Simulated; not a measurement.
The calculation's input:

```
crystal:
  lattice:
    - [0.0, 4.0764305777, 6.9354130565]
    - [2.3145711156, 0.0, 6.9354130565]
    - [2.3145711156, 4.0764305777, 0.0]
  atoms:
    - { symbol: Cr, position: [0.3329604462, 0.3329604462, 0.6670395538] }
    - { symbol: Cr, position: [0.6670395538, 0.6670395538, 0.3329604462] }
    - { symbol: Ge, position: [0.6608710871, 0.3391289129, 0.6608710871] }
    - { symbol: Ge, position: [0.991142591, 0.671217, 0.328783] }
    - { symbol: Ge, position: [0.328783, 0.008857409, 0.991142591] }
    - { symbol: Ge, position: [0.3391289129, 0.6608710871, 0.3391289129] }
    - { symbol: Ge, position: [0.671217, 0.991142591, 0.008857409] }
    - { symbol: Ge, position: [0.008857409, 0.328783, 0.671217] }
    - { symbol: Mo, position: [0.0, 0.0, 0.0] }
basis:
  ecutwfc: 420
kpoints:
  mp_grid: { grid: [10, 10, 10] }
hamiltonian:
  xc: pbe
scf:
  occupations: { method: fermi_dirac, width: 0.15 }
output:
  forces: true
  stress: true
  eigenvalues: true
  write_density: true
  write_potential: true
  elf: true
  volumetric_format: npy
relax:
  adjacent_minimum: "off"
  f_tol: 0.001
  max_steps: 60
  cell: { stress_tol: 0.01 }
```

Run with:

```sh
dft run input.yaml --threads 4 --pin off --max-ram 8192MiB --backend cpu --events-out ev --progress --plain --runs-dir out
```

Below, planes, directions and counts refer to the conventional cell (a = 4.63 Å, b = 8.18 Å, c = 13.87 Å, α = 90.00°, β = 90.00°, γ = 90.00°).

The fields are those of the run's last geometry, not of the input's.

Space group Fmmm; a structure generated by program, which may or may not match a known phase; computed without spin polarisation.

The calculation used DFT PBE, scalar-relativistic, plane waves, PAW.

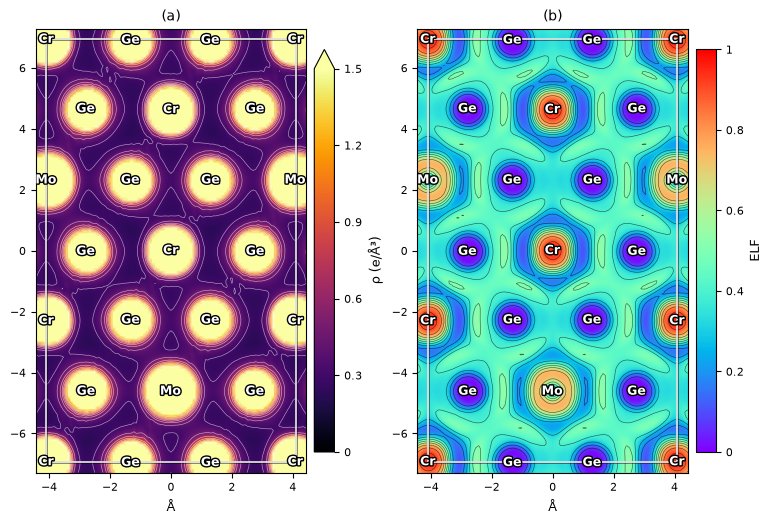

Cr$_{2}$Ge$_{6}$Mo. (a) valence electron density; (b) electron localisation function on the (100) plane of the conventional cell.

> Read the bonding off the picture.

- The section cuts through Cr, Ge and Mo sites.
- Ge–Ge (2.63 Å): ρ is about 0.31 e/Å³ halfway; the ELF is about 0.35 at the midpoint.
- Cr–Ge (2.63 Å): ρ at the midpoint is about 0.37 e/Å³, with its minimum of 0.31 e/Å³ about 1.1 Å from Cr; the ELF is about 0.45 at the midpoint.
- Ge–Mo (2.68 Å): the density is about 0.36 e/Å³ at the midpoint; the ELF is about 0.40 at the midpoint.
- Ge–Ge (2.69 Å): ρ is about 0.3 e/Å³ halfway; the ELF is about 0.45 at the midpoint.
- Ge–Ge (2.76 Å): ρ at the midpoint is about 0.27 e/Å³; the ELF is about 0.45 at the midpoint.
- Between the atoms the lowest density in this plane is 0.23 e/Å³.
- The features right at Cr and Mo lie inside the PAW spheres, where the map follows smoothed inner orbitals and isn't to be read closely.

> Does the calculation make it a metal, or give it a gap?

It is gapless in this calculation (a metal or semimetal).

The PBE cell relaxation behind this (9 atoms in its input) needed 92 s on 4 threads of Intel Xeon 6975P-C (Granite Rapids), with a peak memory of 1.6 GiB. The host was shared with other jobs. The program was a development build.
